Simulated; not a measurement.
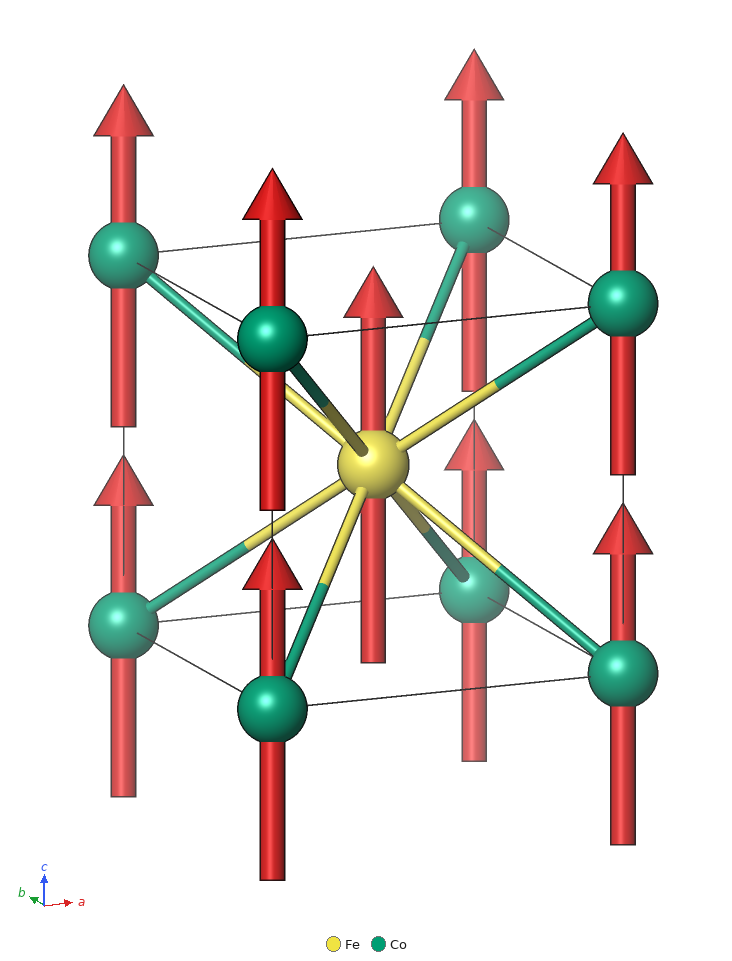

Ball-and-stick drawing of the structure, looking slightly off an axis. The lines enclose the simulation cell; boundary atoms appear with their images. Arrows are the site magnetic moments above 0.25 μB; longer means larger, and red and blue are up and down (without spin-orbit coupling the axis itself is arbitrary).

This is the state reached for FeCo. The numbers come from DFT PBEsol, scalar-relativistic, plane waves, PAW, using E_cut = 420 eV, the zone sampled with 12×12×12 points, Gaussian smearing of 0.05 eV, collinear spins.

Q: Name the magnetic order and give the moments.

A: Ferromagnetic (within this cell). Site moments: 1 Fe +2.7 μB and 1 Co +1.8 μB. The net spin moment of the whole cell is 4.5 μB.

The starting point was a structure as deposited in the Crystallography Open Database. The cell was then strained or its atoms displaced on purpose. The program was used for an electronic-structure calculation on it.

The PBEsol single point behind this (2 atoms in its input) needed 1.6 s on 4 threads of Intel Xeon 6975P-C (Granite Rapids), with a peak memory of 0.46 GiB. The host was shared, and the program was a development build.
